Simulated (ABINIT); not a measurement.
**Run report: Ti₂O, single-point calculation**

- system: Ti₂O (P-3m1, 3 atoms in the cell)
- method: Kohn-Sham DFT of a periodic cell, r2SCAN, SG15 NC PBE v1.2, no spin polarisation (ABINIT 10.8.3)

The structure derives from an entry of the Crystallography Open Database.

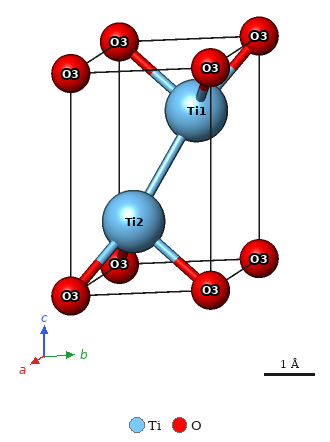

The structure as given in the input (ball-and-stick view of the cell of the calculation, seen slightly off an axis; atoms are numbered from 1 in the order of the input). An atom can appear more than once, as a periodic image.

**Input**
```
# Pseudopotentials
pp_dirpath "./"
pseudos "Ti_ONCV_PBE-1.2.upf, O_ONCV_PBE-1.2.upf"

# Structure
acell 5.3656426634 5.3656426633 8.6621476578
rprim
     1.0000000000     0.0000000000     0.0000000000
    -0.5000000000     0.8660254038     0.0000000000
     0.0000000000     0.0000000000     1.0000000000
ntypat 2
znucl 22 8
natom 3
typat 1 1 2
xred
     0.3333333333     0.6666666667     0.7212600000
     0.6666666667     0.3333333333     0.2787400000
     0.0000000000     0.0000000000     0.0000000000
chkprim 0
chksymtnons 0
tolsym 1.0e-6

# Plane-wave basis
ecut 50.0

# k points
kptopt 1
ngkpt 8 8 4
nshiftk 1
shiftk 0.0 0.0 0.0

# Exchange and correlation
ixc -497498
usekden 1

# Bands and occupations
nband 19
occopt 3
tsmear 0.05 eV

# SCF cycle
nstep 100
tolvrs 1.0e-9

# Output
iomode 3
prtwf 0
prtden 0
prteig 0
prtebands 0
enunit 2
```

Machine: 1 thread of Arm Neoverse V2, 112 GiB of memory available, shared host.

Launch command:
```bash
abinit run.abi > log 2>&1
```

**The program's output**
```
.Version 10.8.3 of ABINIT
 Symmetries : space group P-3 m 1 (#164); Bravais hP (primitive hexag.)
================================================================================
 Values of the parameters that define the memory need of the present run
     intxc =       0    ionmov =       0      iscf =       7    lmnmax =       6
     lnmax =       6     mgfft =      60  mpssoang =       3    mqgrid =    3001
     natom =       3  nloc_mem =       1    nspden =       1   nspinor =       1
    nsppol =       1      nsym =      12    n1xccc =       0    ntypat =       2
    occopt =       3   xclevel =       2
       mpw =        3676          nfft =       77760          nkpt =          35
================================================================================
================================================================================

--------------------------------------------------------------------------------
------------- Echo of variables that govern the present computation ------------
--------------------------------------------------------------------------------
 -outvars: echo values of preprocessed input variables --------
            acell      5.3656426634E+00  5.3656426633E+00  8.6621476578E+00 Bohr
              amu      4.78800000E+01  1.59994000E+01
          chkprim           0
      chksymtnons           0
             ecut      5.00000000E+01 Hartree
           enunit           2
              ixc     -497498
         kptrlatt        8    0    0      0    8    0      0    0    4
          kptrlen      3.46485906E+01
            natom           3
            nband          19
            ngfft          36      36      60
             nkpt          35
            nstep         100
             nsym          12
           ntypat           2
           occopt           3
           prtden           0
        prtebands           0
           prteig           0
          prtkden           1
            prtwf           0
            rprim      1.0000000000E+00  0.0000000000E+00  0.0000000000E+00
                      -5.0000000000E-01  8.6602540380E-01  0.0000000000E+00
                       0.0000000000E+00  0.0000000000E+00  1.0000000000E+00
          spgroup         164
           tolsym      1.00000000E-06
           tolvrs      1.00000000E-09
           tsmear      1.83746611E-03 Hartree
            typat      1  1  2
          usekden           1
           xangst      1.7638954270E-11  1.6393143925E+00  3.3061196191E+00
                       1.4196879087E+00  8.1965719625E-01  1.2776915157E+00
                       0.0000000000E+00  0.0000000000E+00  0.0000000000E+00
            xcart      3.3332792718E-11  3.0978552361E+00  6.2476606197E+00
                       2.6828213317E+00  1.5489276180E+00  2.4144870381E+00
                       0.0000000000E+00  0.0000000000E+00  0.0000000000E+00
             xred      3.3333333333E-01  6.6666666667E-01  7.2126000000E-01
                       6.6666666667E-01  3.3333333333E-01  2.7874000000E-01
                       0.0000000000E+00  0.0000000000E+00  0.0000000000E+00
            znucl       22.00000    8.00000

================================================================================

 chkinp: Checking input parameters for consistency.

================================================================================
== DATASET  1 ==================================================================

--- !DatasetInfo
iteration_state: {dtset: 1, }
dimensions: {natom: 3, nkpt: 35, mband: 19, nsppol: 1, nspinor: 1, nspden: 1, mpw: 3676, }
cutoff_energies: {ecut:  50.0, pawecutdg:  -1.0, }
electrons: {nelect:   3.00000000E+01, charge:   0.00000000E+00, occopt:   3.00000000E+00, tsmear:   1.83746611E-03, }
meta: {optdriver: 0, ionmov: 0, optcell: 0, iscf: 7, paral_kgb: 0, }
...

 Real(R)+Recip(G) space primitive vectors, cartesian coordinates (Bohr,Bohr^-1):
 R(1)=  5.3656427  0.0000000  0.0000000  G(1)=  0.1863710  0.1076013  0.0000000
 R(2)= -2.6828213  4.6467829  0.0000000  G(2)=  0.0000000  0.2152027  0.0000000
 R(3)=  0.0000000  0.0000000  8.6621477  G(3)=  0.0000000  0.0000000  0.1154448
 Unit cell volume ucvol=  2.1597312E+02 bohr^3
 Angles (23,13,12)=  9.00000000E+01  9.00000000E+01  1.20000000E+02 degrees

 getcut: wavevector=  0.0000  0.0000  0.0000  ngfft=  36  36  60
         ecut(hartree)=     50.000   => boxcut(ratio)=   2.10781

--- Pseudopotential description ------------------------------------------------
- pspini: atom type   1  psp file is ./Ti_ONCV_PBE-1.2.upf
12 -101130 2 -1 602                           pspcod,pspxc,lmax,lloc,mmax
     nproj     2     2     2

- pspini: atom type   2  psp file is ./O_ONCV_PBE-1.2.upf
12 -101130 1 -1 602                           pspcod,pspxc,lmax,lloc,mmax
     nproj     2     2     0

   1.44452590E+03                                ecore*ucvol(ha*bohr**3)
--------------------------------------------------------------------------------

================================================================================

--- !BeginCycle
iteration_state: {dtset: 1, }
solver: {iscf: 7, nstep: 100, nline: 4, wfoptalg: 0, }
tolerances: {tolvrs: 1.00E-09, }
...

     iter   Etot(hartree)      deltaE(h)  residm     vres2
 ETOT  1  -131.33321550353    -1.313E+02 1.355E-01 6.086E+02
 ETOT  2  -131.36882664969    -3.561E-02 1.744E-02 9.392E+02
 ETOT  3  -131.49259956414    -1.238E-01 1.061E-02 9.823E+01
 ETOT  4  -131.50297073414    -1.037E-02 3.572E-03 1.774E+00
 ETOT  5  -131.50316806085    -1.973E-04 4.229E-03 1.705E-01
 ETOT  6  -131.50318481795    -1.676E-05 2.664E-03 1.135E-02
 ETOT  7  -131.50318601026    -1.192E-06 4.129E-03 4.230E-04
 ETOT  8  -131.50318615814    -1.479E-07 1.724E-03 1.881E-05
 ETOT  9  -131.50318618037    -2.224E-08 2.075E-03 4.091E-06
 ETOT 10  -131.50318618559    -5.220E-09 1.148E-03 4.787E-07
 ETOT 11  -131.50318618693    -1.332E-09 9.957E-04 3.022E-08
 ETOT 12  -131.50318618731    -3.804E-10 6.540E-04 6.669E-09
 ETOT 13  -131.50318618742    -1.165E-10 9.557E-04 5.204E-10

 At SCF step   13       vres2   =  5.20E-10 < tolvrs=  1.00E-09 =>converged.

Result for kinetic energy density :

--------------------------------------------------------------------------------
 Total kinetic energy density [Ha/Bohr^3]
)     Maximum=    1.1475E+01  at reduced coord.    0.0000    0.0000    0.0000
)     Minimum=    6.1722E-03  at reduced coord.    0.0000    0.0000    0.5000
   Integrated=    5.5422E+01
--------------------------------------------------------------------------------

 Cartesian components of stress tensor (hartree/bohr^3)
  sigma(1 1)= -9.75718459E-04  sigma(3 2)=  0.00000000E+00
  sigma(2 2)= -9.75718459E-04  sigma(3 1)=  0.00000000E+00
  sigma(3 3)= -1.30259927E-03  sigma(2 1)= -3.22736609E-13

--- !ResultsGS
iteration_state: {dtset: 1, }
comment   : Summary of ground state results
lattice_vectors:
- [  5.3656427,   0.0000000,   0.0000000, ]
- [ -2.6828213,   4.6467829,   0.0000000, ]
- [  0.0000000,   0.0000000,   8.6621477, ]
lattice_lengths: [   5.36564,    5.36564,    8.66215, ]
lattice_angles: [ 90.000,  90.000, 120.000, ] # degrees, (23, 13, 12)
lattice_volume:   2.1597312E+02
convergence: {deltae: -1.165E-10, res2:  5.204E-10, residm:  9.557E-04, diffor: null, }
etotal    :  -1.31503186E+02
entropy   :   0.00000000E+00
fermie    :   4.44328724E-01
cartesian_stress_tensor: # hartree/bohr^3
- [ -9.75718459E-04,  -3.22736609E-13,   0.00000000E+00, ]
- [ -3.22736609E-13,  -9.75718459E-04,   0.00000000E+00, ]
- [  0.00000000E+00,   0.00000000E+00,  -1.30259927E-03, ]
pressure_GPa:   3.1912E+01
xred      :
- [  3.3333E-01,   6.6667E-01,   7.2126E-01, Ti]
- [  6.6667E-01,   3.3333E-01,   2.7874E-01, Ti]
- [  0.0000E+00,   0.0000E+00,   0.0000E+00,  O]
cartesian_forces: # hartree/bohr
- [  4.18192407E-30,  -1.20721749E-29,   2.07735016E-02, ]
- [ -8.36384814E-30,   9.65773995E-30,  -2.07735016E-02, ]
- [  4.18192407E-30,   2.41443499E-30,  -0.00000000E+00, ]
force_length_stats: {min:   4.82886997E-30, max:   2.07735016E-02, mean:   1.38490010E-02, }
...

 Integrated electronic density in atomic spheres:
 ------------------------------------------------
 Atom  Sphere_radius  Integrated_density
    1        2.00000          9.59469946
    2        2.00000          9.59469946
    3        2.00000          6.47133446
================================================================================

 ----iterations are completed or convergence reached----

 Mean square residual over all n,k,spin=   76.351E-07; max=  95.574E-05
 reduced coordinates (array xred) for    3 atoms
       0.333333333333      0.666666666667      0.721260000000
       0.666666666667      0.333333333333      0.278740000000
       0.000000000000      0.000000000000      0.000000000000
 rms dE/dt=  8.4826E-02; max dE/dt=  1.7994E-01; dE/dt below (all hartree)
    1       0.000000000000      0.000000000000     -0.179943137808
    2       0.000000000000     -0.000000000000      0.179943137808
    3       0.000000000000      0.000000000000      0.000000000000

 cartesian coordinates (angstrom) at end:
    1      0.00000000001764     1.63931439250178     3.30611961913983
    2      1.41968790870577     0.81965719625089     1.27769151573502
    3      0.00000000000000     0.00000000000000     0.00000000000000

 cartesian forces (hartree/bohr) at end:
    1      0.00000000000000    -0.00000000000000     0.02077350155144
    2     -0.00000000000000     0.00000000000000    -0.02077350155144
    3      0.00000000000000     0.00000000000000    -0.00000000000000
 frms,max,avg= 9.7927225E-03 2.0773502E-02   0.000E+00  0.000E+00  0.000E+00 h/b

 cartesian forces (eV/Angstrom) at end:
    1      0.00000000000000    -0.00000000000000     1.06821639922220
    2     -0.00000000000000     0.00000000000000    -1.06821639922220
    3      0.00000000000000     0.00000000000000    -0.00000000000000
 frms,max,avg= 5.0356204E-01 1.0682164E+00   0.000E+00  0.000E+00  0.000E+00 e/A
 length scales=  5.365642663400  5.365642663300  8.662147657800 bohr
              =  2.839375817394  2.839375817341  4.583811134875 angstroms
 Fermi (or HOMO) energy (hartree) =   0.44433   Average Vxc (hartree)=  -0.51250
 Eigenvalues (hartree) for nkpt=  35  k points:
 kpt#   1, nband= 19, wtk=  0.00391, kpt=  0.0000  0.0000  0.0000 (reduced coord)
  -1.76086   -1.75160   -0.86906   -0.83048   -0.83048   -0.82523   -0.82468   -0.82468
  -0.41049    0.12548    0.19608    0.19608    0.28916    0.41788    0.45918    0.46207
   0.46208    0.48259    0.48327
      occupation numbers for kpt#   1
   2.00000    2.00000    2.00000    2.00000    2.00000    2.00000    2.00000    2.00000
   2.00000    2.00000    2.00000    2.00000    2.00000    2.00000    0.00062    0.00013
   0.00013    0.00000    0.00000
 prteigrs : prtvol=0 or 1, do not print more k-points.

 Fermi (or HOMO) energy (eV) =  12.09080   Average Vxc (eV)= -13.94572
 Eigenvalues (   eV  ) for nkpt=  35  k points:
 kpt#   1, nband= 19, wtk=  0.00391, kpt=  0.0000  0.0000  0.0000 (reduced coord)
 -47.91552  -47.66350  -23.64842  -22.59861  -22.59861  -22.45575  -22.44068  -22.44068
 -11.17013    3.41451    5.33569    5.33569    7.86852   11.37121   12.49486   12.57366
  12.57371   13.13190   13.15056
 prteigrs : prtvol=0 or 1, do not print more k-points.

--- !EnergyTerms
iteration_state     : {dtset: 1, }
comment             : Components of total free energy in Hartree
kinetic             :  5.54220942414513E+01
hartree             :  2.24197761693538E+01
xc                  : -1.81063085402850E+01
Ewald energy        : -1.07625259001813E+02
psp_core            :  6.68845216005549E+00
local_psp           : -7.86244945376618E+01
non_local_psp       : -1.16771600700030E+01
internal            : -1.31502899578902E+02
'-kT*entropy'       : -2.86608520879731E-04
total_energy        : -1.31503186187423E+02
total_energy_eV     : -3.57838399192312E+03
band_energy         : -1.47323883542842E+01
...

 Cartesian components of stress tensor (hartree/bohr^3)
  sigma(1 1)= -9.75718459E-04  sigma(3 2)=  0.00000000E+00
  sigma(2 2)= -9.75718459E-04  sigma(3 1)=  0.00000000E+00
  sigma(3 3)= -1.30259927E-03  sigma(2 1)= -3.22736609E-13

-Cartesian components of stress tensor (GPa)         [Pressure=  3.1912E+01 GPa]
- sigma(1 1)= -2.87066282E+01  sigma(3 2)=  0.00000000E+00
- sigma(2 2)= -2.87066282E+01  sigma(3 1)=  0.00000000E+00
- sigma(3 3)= -3.83237935E+01  sigma(2 1)= -9.49523886E-09

== END DATASET(S) ==============================================================
================================================================================

 -outvars: echo values of variables after computation  --------
            acell      5.3656426634E+00  5.3656426633E+00  8.6621476578E+00 Bohr
           etotal     -1.3150318619E+02
            fcart      4.1819240677E-30 -1.2072174931E-29  2.0773501551E-02
                      -8.3638481355E-30  9.6577399451E-30 -2.0773501551E-02
                       4.1819240677E-30  2.4144349862E-30 -0.0000000000E+00
            rprim      1.0000000000E+00  0.0000000000E+00  0.0000000000E+00
                      -5.0000000000E-01  8.6602540380E-01  0.0000000000E+00
                       0.0000000000E+00  0.0000000000E+00  1.0000000000E+00
           strten     -9.7571845950E-04 -9.7571845946E-04 -1.3025992660E-03
                       0.0000000000E+00  0.0000000000E+00 -3.2273660903E-13
           xangst      1.7638954270E-11  1.6393143925E+00  3.3061196191E+00
                       1.4196879087E+00  8.1965719625E-01  1.2776915157E+00
                       0.0000000000E+00  0.0000000000E+00  0.0000000000E+00
             xred      3.3333333333E-01  6.6666666667E-01  7.2126000000E-01
                       6.6666666667E-01  3.3333333333E-01  2.7874000000E-01
                       0.0000000000E+00  0.0000000000E+00  0.0000000000E+00
 Calculation completed.
```

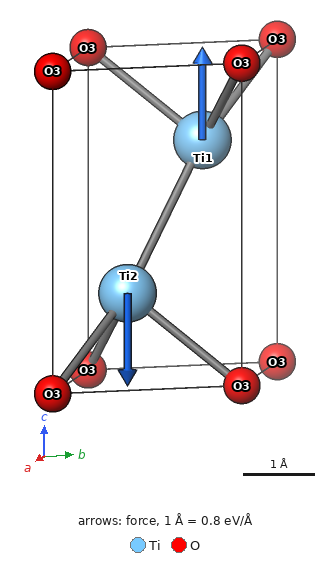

Forces on the atoms as blue arrows (ball-and-stick view of the cell of the calculation, seen slightly off an axis; atoms are numbered from 1 in the order of the input). The largest act on Ti1, Ti2 (1.07 eV/Å). The geometry is not a stationary point of this energy.

**Summary**

```csv
quantity,value
outcome,converged
space group (tolerance 0.01 Å),P-3m1 (164)
electrons treated,30
free energy,−3578.3840 eV
Fermi energy,12.091 eV
gap on the k-point mesh,none (metallic)
pressure,31.91 GPa
largest force (length of the vector),1.068 eV/Å
wall time,4.4 min
peak memory,0.12 GiB
```

**Remarks**

Further notes kept with the run: usekden=1 mkcore_alt not yet in production. You have been warned! May not work with PAW or NC. Points of doubt noted for this run: meta gga on norm conserving file of another functional. The cell is under a pressure of 32 GPa at this level, so it is not at its equilibrium volume.
